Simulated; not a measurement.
# Infrared spectrum of BeTe from first principles

BeTe (space group F4̄3m, No. 216), a = 5.664 Å. The modes were computed with PBE by linear response on a 2 × 2 × 2 mesh of wavevectors (a plane-wave cutoff of 420 eV and 10 × 10 × 10 k-points), at the computed lattice constants. Each line is drawn with a width of 8 cm⁻¹, chosen for the plot; the lines are those of transverse modes, and the longitudinal ones of polar modes lie higher.

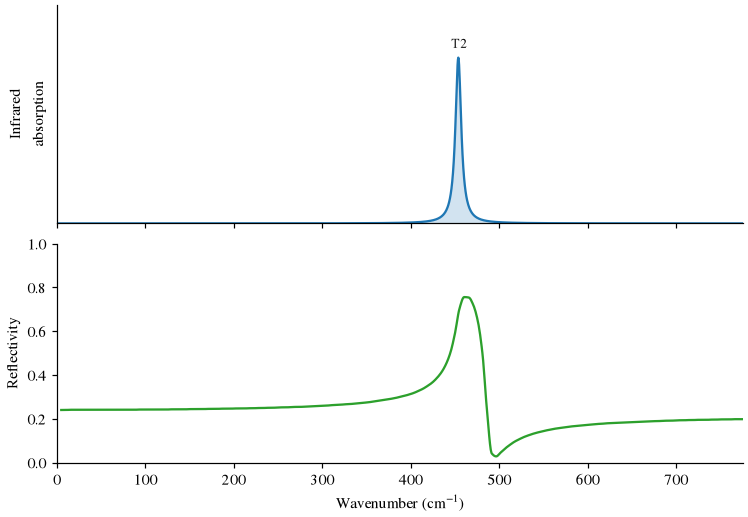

With two atoms in the primitive cell there are 3 optical modes. The two transverse ones lie at 453.9 cm⁻¹; the longitudinal one is lifted by its electric field. The reflectivity treats each mode as an oscillator whose damping is assumed to be 2 % of its frequency.

Measured cost: 36 s on 4 threads of Arm Neoverse V1, shared host (DFPT phonons, PBE, BeTe, 2 atoms, k-mesh 10×10×10, cutoff 420 eV, q-mesh 2×2×2).
